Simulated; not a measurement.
**Geometry relaxation, with input and output: C2H10AlAs**

System: C2H10AlAs.
Method: RKS PBE0-D4/def2-TZVP.

The geometry is a transition state displaced along its imaginary mode. The reaction was set up to form Al1–As7 and C2–H6 and to break Al1–C2 and H6–As7 (atoms counted from 1 in the order of the input); sticks are drawn by distance alone. Figures and captions count atoms from 1; the log counts them from 0 in places.

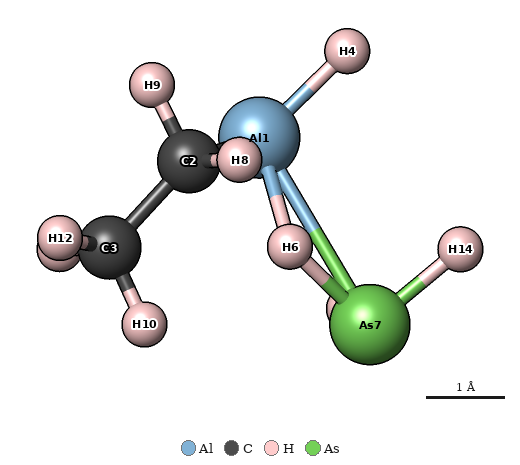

**Figure 1.** The structure as given in the input (ball-and-stick view, seen at a tilt; atoms are numbered from 1 in the order of the input). Sticks mark near contacts. Bond lengths as drawn: Al–As 2.84 Å, Al–C 2.01 Å, Al–H 1.60 to 1.76 Å, As–H 1.53 to 1.57 Å, C–C 1.53 Å and C–H 1.09 to 1.10 Å.

### Input
```yaml
crystal:
  periodic: [false, false, false]
  atoms:
    - {symbol: Al, position_ang: [-0.900378, 1.045092, -0.091767]}
    - {symbol: C, position_ang: [0.776994, 0.379102, 0.800097]}
    - {symbol: C, position_ang: [0.800779, -1.045724, 1.351795]}
    - {symbol: H, position_ang: [-0.821691, 2.508575, -0.733227]}
    - {symbol: H, position_ang: [-2.217864, 0.397140, 0.553092]}
    - {symbol: H, position_ang: [0.112400, -0.147100, -0.893450]}
    - {symbol: As, position_ang: [-0.372225, -0.687466, -2.281303]}
    - {symbol: H, position_ang: [1.727143, 0.614883, 0.287707]}
    - {symbol: H, position_ang: [0.653317, 1.120909, 1.605197]}
    - {symbol: H, position_ang: [0.935793, -1.806765, 0.570028]}
    - {symbol: H, position_ang: [-0.134568, -1.280720, 1.860569]}
    - {symbol: H, position_ang: [1.616251, -1.190461, 2.072717]}
    - {symbol: H, position_ang: [-1.882679, -0.561045, -2.093538]}
    - {symbol: H, position_ang: [-0.293374, 0.653581, -3.007917]}
basis:
  gaussian: {orbitals: def2-TZVP}
hamiltonian: {xc: pbe0, dispersion: d4}
relax: {f_tol: 0.005, max_steps: 200}
```

Run on 8 threads of Arm Neoverse V1, 23 GiB of memory available, shared host.

Launch command:
```bash
dft run in.yaml --threads 8 --pin off --events-out ev --progress --plain --max-ram 19148MiB
```

### The program's output
```
Functional definition: PBE0
  name "PBE0"
  cite "Adamo & Barone, J. Chem. Phys. 110, 6158 (1999) doi:10.1063/1.478522"
  cite "Perdew, Burke & Ernzerhof, Phys. Rev. Lett. 77, 3865 (1996) doi:10.1103/PhysRevLett.77.3865"
  parent pbe
  parameter a = 0.25
  parameter kappa = 0.804
  parameter beta = 0.06672455060314922
  exchange = (1 - a)*pbe_x(kappa = kappa, mu = beta*pi^2/3) + a*exact_x
  correlation = pbe_c(beta = beta)
1502 factors; their error is unknown
mean field evaluation 1: about -69652.5745 eV, gradient 6.1e1 eV
mean field evaluation 2: about -69640.1380 eV, gradient 8.6e1 eV
mean field evaluation 4: about -69661.3094 eV, gradient 5.5e0 eV
mean field evaluation 8: about -69661.3740 eV, gradient 3.8e-2 eV
mean field evaluation 16: about -69661.6221 eV, gradient 8.6e-5 eV
mean field -69661.62209697 eV, -2560.0173937203 hartree, gradient 3.6e-5 eV, S^2 0.000000; 0 other end points of the search recorded, 0 dependent functions left out
the calculation of the forces begins
reference -69661.62213549 eV, -2560.0173951360 hartree; 34, 34 occupied and 173, 173 virtual orbitals, 1502 factors
relax step   1: F+E_penalty+E_count = -69661.88548559 eV  Δ(F+E_penalty+E_count) = +0.000e0 eV  max|allowed force component| = 1.134e0 eV/Å  Δτ_max = 0.0000 Å  (28 SCF iters, accepted)
these checks for a lower state are left out or cut short: starts, cluster_reference, orbital_swaps, neighbouring_geometries, increment
1502 factors; their error is unknown
mean field -69661.92692322 eV, -2560.0285958783 hartree, gradient 7.5e-6 eV, S^2 0.000000; 0 other end points of the search recorded, 0 dependent functions left out
[... from here on the field's lines of each further geometry are left out, up to the last ...]
relax step   2: F+E_penalty+E_count = -69662.18333898 eV  Δ(F+E_penalty+E_count) = -2.979e-1 eV  max|allowed force component| = 8.033e-1 eV/Å  Δτ_max = 0.1949 Å  (30 SCF iters, accepted)
relax step   3: F+E_penalty+E_count = -69662.33089322 eV  Δ(F+E_penalty+E_count) = -1.476e-1 eV  max|allowed force component| = 6.653e-1 eV/Å  Δτ_max = 0.1944 Å  (29 SCF iters, accepted)
relax step   4: F+E_penalty+E_count = -69662.36926497 eV  Δ(F+E_penalty+E_count) = -3.837e-2 eV  max|allowed force component| = 3.123e-1 eV/Å  Δτ_max = 0.1883 Å  (30 SCF iters, accepted)
relax step   5: F+E_penalty+E_count = -69662.37915039 eV  Δ(F+E_penalty+E_count) = -9.885e-3 eV  max|allowed force component| = 7.059e-2 eV/Å  Δτ_max = 0.0563 Å  (31 SCF iters, accepted)
relax step   6: F+E_penalty+E_count = -69662.38237794 eV  Δ(F+E_penalty+E_count) = -3.228e-3 eV  max|allowed force component| = 4.548e-2 eV/Å  Δτ_max = 0.0558 Å  (30 SCF iters, accepted)
relax step   7: F+E_penalty+E_count = -69662.38480625 eV  Δ(F+E_penalty+E_count) = -2.428e-3 eV  max|allowed force component| = 3.192e-2 eV/Å  Δτ_max = 0.0594 Å  (30 SCF iters, accepted)
relax step   8: F+E_penalty+E_count = -69662.38504484 eV  Δ(F+E_penalty+E_count) = -2.386e-4 eV  max|allowed force component| = 5.598e-2 eV/Å  Δτ_max = 0.0493 Å  (30 SCF iters, accepted)
relax step   9: F+E_penalty+E_count = -69662.38564771 eV  Δ(F+E_penalty+E_count) = -6.029e-4 eV  max|allowed force component| = 3.580e-2 eV/Å  Δτ_max = 0.0572 Å  (30 SCF iters, accepted)
relax step  10: F+E_penalty+E_count = -69662.38626650 eV  Δ(F+E_penalty+E_count) = -6.188e-4 eV  max|allowed force component| = 4.466e-2 eV/Å  Δτ_max = 0.0522 Å  (30 SCF iters, accepted)
relax step  11: F+E_penalty+E_count = -69662.38684066 eV  Δ(F+E_penalty+E_count) = -5.742e-4 eV  max|allowed force component| = 3.243e-2 eV/Å  Δτ_max = 0.0552 Å  (30 SCF iters, accepted)
relax step  12: F+E_penalty+E_count = -69662.38687786 eV  Δ(F+E_penalty+E_count) = -3.720e-5 eV  max|allowed force component| = 1.638e-1 eV/Å  Δτ_max = 0.0991 Å  (28 SCF iters, accepted)
relax step  13: F+E_penalty+E_count = -69662.38755759 eV  Δ(F+E_penalty+E_count) = -6.797e-4 eV  max|allowed force component| = 7.740e-2 eV/Å  Δτ_max = 0.0128 Å  (31 SCF iters, accepted)
relax step  14: F+E_penalty+E_count = -69662.38773712 eV  Δ(F+E_penalty+E_count) = -1.795e-4 eV  max|allowed force component| = 5.197e-2 eV/Å  Δτ_max = 0.0378 Å  (31 SCF iters, accepted)
relax step  15: F+E_penalty+E_count = -69662.38836164 eV  Δ(F+E_penalty+E_count) = -6.245e-4 eV  max|allowed force component| = 1.151e-2 eV/Å  Δτ_max = 0.0221 Å  (31 SCF iters, accepted)
relax step  16: F+E_penalty+E_count = -69662.38864295 eV  Δ(F+E_penalty+E_count) = -2.813e-4 eV  max|allowed force component| = 6.218e-2 eV/Å  Δτ_max = 0.0580 Å  (30 SCF iters, accepted)
relax step  17: F+E_penalty+E_count = -69662.38888727 eV  Δ(F+E_penalty+E_count) = -2.443e-4 eV  max|allowed force component| = 4.892e-2 eV/Å  Δτ_max = 0.0309 Å  (31 SCF iters, accepted)
relax step  18: F+E_penalty+E_count = -69662.38910916 eV  Δ(F+E_penalty+E_count) = -2.219e-4 eV  max|allowed force component| = 2.000e-2 eV/Å  Δτ_max = 0.0333 Å  (31 SCF iters, accepted)
relax step  19: F+E_penalty+E_count = -69662.38926949 eV  Δ(F+E_penalty+E_count) = -1.603e-4 eV  max|allowed force component| = 2.104e-2 eV/Å  Δτ_max = 0.0507 Å  (30 SCF iters, accepted)
relax step  20: F+E_penalty+E_count = -69662.38935788 eV  Δ(F+E_penalty+E_count) = -8.839e-5 eV  max|allowed force component| = 3.064e-2 eV/Å  Δτ_max = 0.0254 Å  (31 SCF iters, accepted)
relax step  21: F+E_penalty+E_count = -69662.38942699 eV  Δ(F+E_penalty+E_count) = -6.911e-5 eV  max|allowed force component| = 2.168e-2 eV/Å  Δτ_max = 0.0138 Å  (32 SCF iters, accepted)
relax step  22: F+E_penalty+E_count = -69662.38950993 eV  Δ(F+E_penalty+E_count) = -8.294e-5 eV  max|allowed force component| = 1.232e-2 eV/Å  Δτ_max = 0.0293 Å  (31 SCF iters, accepted)
relax step  23: F+E_penalty+E_count = -69662.38952693 eV  Δ(F+E_penalty+E_count) = -1.700e-5 eV  max|allowed force component| = 1.080e-2 eV/Å  Δτ_max = 0.0184 Å  (31 SCF iters, accepted)
relax step  24: F+E_penalty+E_count = -69662.38954532 eV  Δ(F+E_penalty+E_count) = -1.839e-5 eV  max|allowed force component| = 4.989e-3 eV/Å  Δτ_max = 0.0027 Å  (32 SCF iters, accepted)
the calculation of the forces begins
reference -69662.14761342 eV, -2560.0367060935 hartree; 34, 34 occupied and 173, 173 virtual orbitals, 1502 factors
relax step  25: F+E_penalty+E_count = -69662.38955196 eV  Δ(F+E_penalty+E_count) = -6.644e-6 eV  max|allowed force component| = 1.978e-3 eV/Å  Δτ_max = 0.0052 Å  (32 SCF iters, accepted)
1502 factors; their error is unknown
mean field evaluation 192: about -69662.1476 eV, gradient 7.7e-6 eV
```

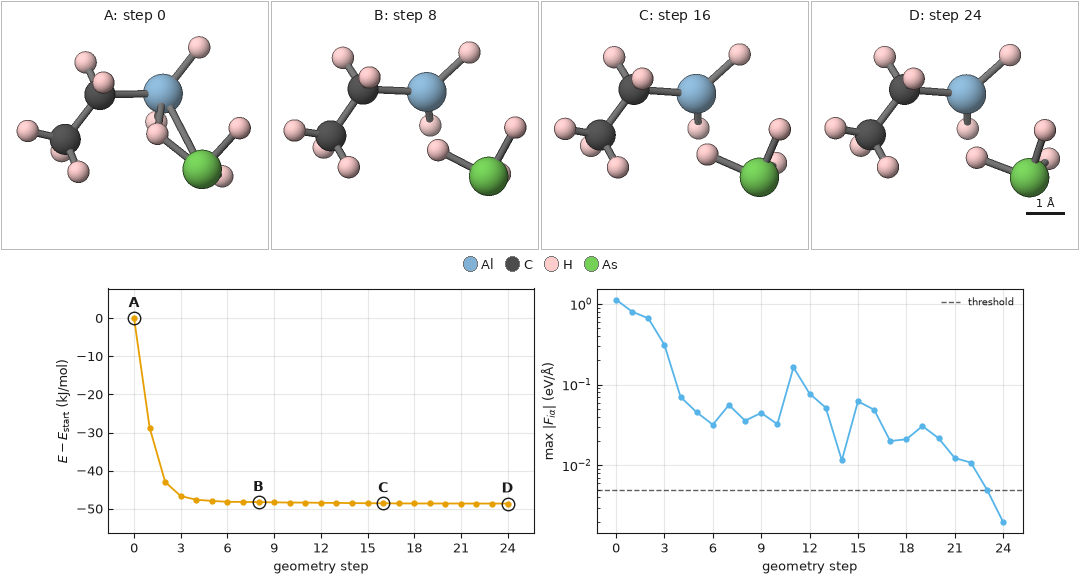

**Figure 2.** Frames of the relaxation (ball-and-stick view, seen at a tilt) above the curves, on which the letters mark them (the first geometry is step 0 here and step 1 in the log).

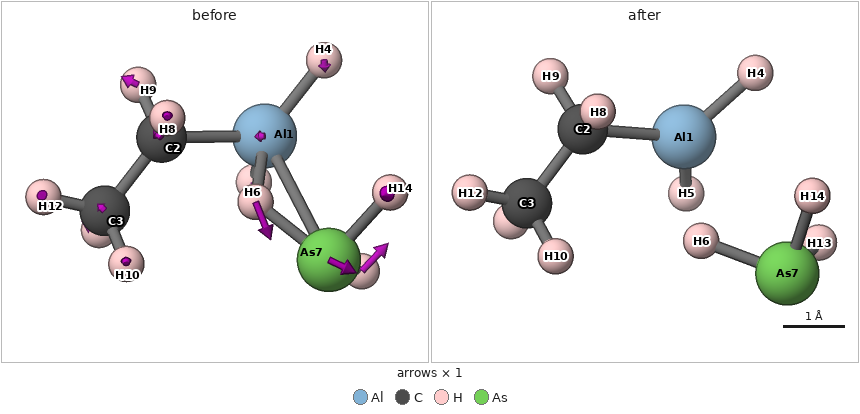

**Figure 3.** Before (left) and after (right) the relaxation, at one scale (ball-and-stick view, seen at a tilt). The pink arrows give the displacements, at true length. H6 moves most after the best rigid fit: 0.69 Å. Largest moves by element: H 0.69 Å, As 0.52 Å, C 0.22 Å, Al 0.19 Å. Among the contacts that change: Al1–H6 1.758 → 2.232 Å, Al1–As7 2.842 → 3.274 Å, Al1–C2 2.013 → 1.969 Å, H6–As7 1.566 → 1.537 Å. Among the angles that change: Al1–C2–H9 90.4° → 105.0°, C2–Al1–H5 111.9° → 119.5°, H6–As7–H13 99.7° → 92.8°. After 24 geometry steps the energy has fallen by 48.6 kJ/mol. The largest force component goes from 1.1 to 0.002 eV/Å. (Atoms are counted from 1 in the order of the input.)

```
mean field -69662.14757430 eV, -2560.0367046559 hartree, gradient 7.7e-6 eV, S^2 0.000000; 1 other end points of the search recorded, 0 dependent functions left out
the calculation of the forces begins
reference -69662.14761342 eV, -2560.0367060935 hartree; 34, 34 occupied and 173, 173 virtual orbitals, 1502 factors
Total energy: -69662.38959108 eV, -2560.0455986087 hartree
Atom 0 at    -0.893426     0.973651     0.088433 Å, force     0.000015     0.000127     0.000152 eV/Å
Atom 1 at     0.774685     0.473331     1.007756 Å, force    -0.000458     0.001040    -0.000165 eV/Å
Atom 2 at     0.885335    -0.970197     1.492057 Å, force     0.000117    -0.000727     0.000340 eV/Å
Atom 3 at    -0.960914     2.321487    -0.757530 Å, force    -0.000096     0.000100     0.000271 eV/Å
Atom 4 at    -2.248261     0.215142     0.453861 Å, force     0.000063    -0.000285    -0.000415 eV/Å
Atom 5 at    -0.173359    -0.663028    -1.246980 Å, force    -0.000318    -0.000482    -0.000542 eV/Å
Atom 6 at    -0.681875    -0.734884    -2.695935 Å, force    -0.000274     0.001978     0.000491 eV/Å
Atom 7 at     1.631480     0.737840     0.376852 Å, force     0.000396     0.000275    -0.000160 eV/Å
Atom 8 at     0.842406     1.157194     1.867509 Å, force     0.000200    -0.000399    -0.000054 eV/Å
Atom 9 at     0.891203    -1.678373     0.657278 Å, force    -0.000499    -0.000242     0.000337 eV/Å
Atom 10 at     0.041889    -1.246508     2.130755 Å, force     0.000274     0.000312     0.000249 eV/Å
Atom 11 at     1.800279    -1.149063     2.065549 Å, force    -0.000158     0.000063    -0.000492 eV/Å
Atom 12 at    -1.959208     0.021360    -2.363275 Å, force    -0.000324    -0.001189     0.000341 eV/Å
Atom 13 at     0.049665     0.542047    -3.076331 Å, force     0.001063    -0.000573    -0.000354 eV/Å
Dipole moment:     0.143356    -0.128402    -0.239223 e Å
```

### Trajectory as extended XYZ (Å, eV, eV/Å), 8 of the 25 frames kept, from step=1 to step=25
```
14
Properties=species:S:1:pos:R:3:forces:R:3 step=1 energy=-69661.88549
Al   -0.9004    1.0451   -0.0918   -0.1362   0.4104   0.5986
C     0.7770    0.3791    0.8001    0.0140   0.2103   0.1000
C     0.8008   -1.0457    1.3518    0.0665   0.1976   0.0819
H    -0.8217    2.5086   -0.7332   -0.0660  -0.2063  -0.0075
H    -2.2179    0.3971    0.5531    0.1079   0.0867  -0.1892
H     0.1124   -0.1471   -0.8934    0.1566  -0.2951  -0.2537
As   -0.3722   -0.6875   -2.2813   -0.2500  -0.3957  -1.1337
H     1.7271    0.6149    0.2877   -0.3629   0.1074   0.1648
H     0.6533    1.1209    1.6052    0.4471  -0.1365   0.3449
H     0.9358   -1.8068    0.5700   -0.0215   0.1896  -0.0083
H    -0.1346   -1.2807    1.8606   -0.0688  -0.0608   0.0789
H     1.6163   -1.1905    2.0727   -0.0998  -0.0182  -0.0903
H    -1.8827   -0.5610   -2.0935    0.1599   0.0213   0.1597
H    -0.2934    0.6536   -3.0079    0.0533  -0.1107   0.1538
14
Properties=species:S:1:pos:R:3:forces:R:3 step=4 energy=-69662.36927
Al   -0.8027    1.0846    0.1128    0.0735   0.0489   0.1246
C     0.8126    0.4868    1.0818   -0.0644   0.0498   0.0428
C     0.8242   -0.9905    1.4681    0.0573  -0.0711  -0.0367
H    -0.7940    2.4306   -0.7340    0.0054   0.0077  -0.0509
H    -2.1914    0.4056    0.4882   -0.0462  -0.0492  -0.0483
H     0.0005   -0.3350   -1.3140   -0.0632  -0.1050  -0.2670
As   -0.5243   -0.7963   -2.7069    0.0191   0.1105   0.3123
H     1.7075    0.7479    0.5071    0.0414  -0.0052   0.0095
H     0.8696    1.1089    1.9935   -0.0473  -0.0684  -0.1496
H     0.8775   -1.6385    0.5844   -0.0146   0.0460   0.0617
H    -0.0822   -1.2743    2.0110    0.0162   0.0096   0.0011
H     1.6794   -1.2528    2.1006   -0.0243   0.0147  -0.0121
H    -1.9785   -0.5805   -2.3042    0.0690   0.0166  -0.0239
H    -0.3982    0.6034   -3.2883   -0.0217  -0.0049   0.0366
14
Properties=species:S:1:pos:R:3:forces:R:3 step=8 energy=-69662.38505
Al   -0.8106    1.0436    0.0568   -0.0081   0.0018  -0.0015
C     0.7912    0.4709    1.0501    0.0112  -0.0277  -0.0194
C     0.8345   -0.9928    1.4849   -0.0045   0.0181   0.0079
H    -0.7870    2.3842   -0.8034   -0.0005  -0.0053   0.0046
H    -2.2100    0.3510    0.3824    0.0076   0.0001   0.0016
H     0.0834   -0.4552   -1.3417   -0.0560  -0.0095  -0.0160
As   -0.5791   -0.7414   -2.7032    0.0208   0.0363   0.0009
H     1.6936    0.7339    0.4854   -0.0078   0.0016   0.0029
H     0.8203    1.1192    1.9386   -0.0003   0.0086   0.0089
H     0.8734   -1.6702    0.6260    0.0021   0.0006  -0.0019
H    -0.0534   -1.2678    2.0611    0.0015   0.0012  -0.0016
H     1.7076   -1.2169    2.1056   -0.0008  -0.0030  -0.0015
H    -1.9796   -0.4539   -2.1814    0.0390   0.0037   0.0200
H    -0.3843    0.6955   -3.1612   -0.0043  -0.0264  -0.0049
14
Properties=species:S:1:pos:R:3:forces:R:3 step=11 energy=-69662.38684
Al   -0.8376    1.0162    0.0664    0.0324   0.0029  -0.0013
C     0.7923    0.4673    1.0291   -0.0094   0.0058   0.0122
C     0.8482   -0.9849    1.4975    0.0027  -0.0063   0.0154
H    -0.8416    2.3585   -0.7908   -0.0084   0.0007   0.0014
H    -2.2208    0.3033    0.4123   -0.0037  -0.0049   0.0000
H    -0.0029   -0.5263   -1.3079   -0.0031  -0.0025  -0.0271
As   -0.5924   -0.7268   -2.7164   -0.0001   0.0297   0.0276
H     1.6792    0.7186    0.4358   -0.0071   0.0020  -0.0050
H     0.8438    1.1378    1.9015   -0.0033  -0.0138  -0.0152
H     0.8753   -1.6837    0.6551   -0.0040   0.0122  -0.0017
H    -0.0288   -1.2485    2.0952    0.0025  -0.0014  -0.0020
H     1.7321   -1.1925    2.1090   -0.0009   0.0021  -0.0039
H    -1.9904   -0.3376   -2.2589    0.0111   0.0058  -0.0130
H    -0.2564    0.6986   -3.1279   -0.0088  -0.0323   0.0125
14
Properties=species:S:1:pos:R:3:forces:R:3 step=15 energy=-69662.38836
Al   -0.8554    0.9971    0.0766   -0.0014  -0.0007  -0.0115
C     0.7870    0.4691    1.0261    0.0058  -0.0063   0.0003
C     0.8609   -0.9791    1.5039   -0.0001  -0.0006   0.0000
H    -0.8881    2.3431   -0.7740   -0.0031   0.0009   0.0006
H    -2.2253    0.2561    0.4189   -0.0022   0.0005   0.0056
H    -0.0525   -0.5643   -1.2952    0.0062   0.0053   0.0031
As   -0.6287   -0.7324   -2.7110   -0.0079  -0.0041  -0.0062
H     1.6625    0.7217    0.4166   -0.0013   0.0028  -0.0014
H     0.8471    1.1466    1.8913   -0.0009   0.0024   0.0030
H     0.8714   -1.6822    0.6649   -0.0010  -0.0005   0.0005
H    -0.0011   -1.2430    2.1228    0.0006  -0.0017   0.0005
H     1.7599   -1.1783    2.0955    0.0006   0.0009   0.0006
H    -1.9911   -0.1982   -2.2973   -0.0010   0.0030  -0.0019
H    -0.1467    0.6438   -3.1390    0.0055  -0.0019   0.0069
14
Properties=species:S:1:pos:R:3:forces:R:3 step=18 energy=-69662.38911
Al   -0.8748    0.9814    0.0804   -0.0066   0.0061   0.0023
C     0.7791    0.4698    1.0192    0.0054  -0.0097  -0.0087
C     0.8710   -0.9758    1.5016   -0.0003   0.0068  -0.0002
H    -0.9271    2.3304   -0.7647   -0.0005  -0.0017  -0.0007
H    -2.2364    0.2287    0.4326    0.0018  -0.0008  -0.0002
H    -0.0857   -0.5957   -1.2791   -0.0018   0.0045   0.0063
As   -0.6583   -0.7364   -2.6991   -0.0200   0.0200  -0.0125
H     1.6459    0.7280    0.3994    0.0004   0.0003   0.0002
H     0.8420    1.1514    1.8807   -0.0007   0.0053   0.0074
H     0.8708   -1.6825    0.6657    0.0024  -0.0034   0.0000
H     0.0219   -1.2426    2.1369    0.0003  -0.0007   0.0000
H     1.7818   -1.1662    2.0781   -0.0014  -0.0014   0.0002
H    -1.9762   -0.0787   -2.3140    0.0190  -0.0124  -0.0018
H    -0.0542    0.5882   -3.1377    0.0020  -0.0130   0.0078
14
Properties=species:S:1:pos:R:3:forces:R:3 step=22 energy=-69662.38951
Al   -0.8891    0.9753    0.0864    0.0016   0.0001   0.0051
C     0.7760    0.4731    1.0109   -0.0034   0.0057   0.0066
C     0.8834   -0.9713    1.4933    0.0022  -0.0048   0.0005
H    -0.9543    2.3242   -0.7579    0.0004  -0.0003  -0.0018
H    -2.2450    0.2171    0.4487    0.0005  -0.0002  -0.0001
H    -0.1570   -0.6474   -1.2521   -0.0049  -0.0026  -0.0097
As   -0.6817   -0.7379   -2.6952    0.0123   0.0112   0.0069
H     1.6358    0.7386    0.3846   -0.0003  -0.0012  -0.0003
H     0.8400    1.1551    1.8728   -0.0010  -0.0040  -0.0083
H     0.8909   -1.6786    0.6577   -0.0010   0.0023   0.0009
H     0.0377   -1.2474    2.1293    0.0010   0.0011  -0.0015
H     1.7964   -1.1523    2.0694   -0.0009   0.0011  -0.0008
H    -1.9635    0.0065   -2.3545   -0.0055  -0.0002   0.0027
H     0.0304    0.5451   -3.0935   -0.0010  -0.0082  -0.0002
14
Properties=species:S:1:pos:R:3:forces:R:3 step=25 energy=-69662.38955
Al   -0.8934    0.9737    0.0884    0.0000   0.0001   0.0002
C     0.7747    0.4733    1.0078   -0.0005   0.0010  -0.0002
C     0.8853   -0.9702    1.4921    0.0001  -0.0007   0.0003
H    -0.9609    2.3215   -0.7575   -0.0001   0.0001   0.0003
H    -2.2483    0.2151    0.4539    0.0001  -0.0003  -0.0004
H    -0.1734   -0.6630   -1.2470   -0.0003  -0.0005  -0.0005
As   -0.6819   -0.7349   -2.6959   -0.0003   0.0020   0.0005
H     1.6315    0.7378    0.3769    0.0004   0.0003  -0.0002
H     0.8424    1.1572    1.8675    0.0002  -0.0004  -0.0001
H     0.8912   -1.6784    0.6573   -0.0005  -0.0002   0.0003
H     0.0419   -1.2465    2.1308    0.0003   0.0003   0.0002
H     1.8003   -1.1491    2.0655   -0.0002   0.0001  -0.0005
H    -1.9592    0.0214   -2.3633   -0.0003  -0.0012   0.0003
H     0.0497    0.5420   -3.0763    0.0011  -0.0006  -0.0004
```

### Results in brief

```json
{"quantity": "outcome", "value": "converged"}
{"quantity": "total energy", "value": "−69662.3896 eV"}
{"quantity": "mean-field energy", "value": "−69662.1476 eV"}
{"quantity": "dispersion energy", "value": "−0.2420 eV"}
{"quantity": "SCF solution under orbital rotations", "value": "stable"}
{"quantity": "largest force (length of the vector) at the end", "value": "0.002 eV/Å"}
{"quantity": "dipole moment", "value": "1.47 D"}
{"quantity": "wall time", "value": "57 s (CPU time 6.8 min)"}
{"quantity": "peak memory", "value": "0.67 GiB"}
```
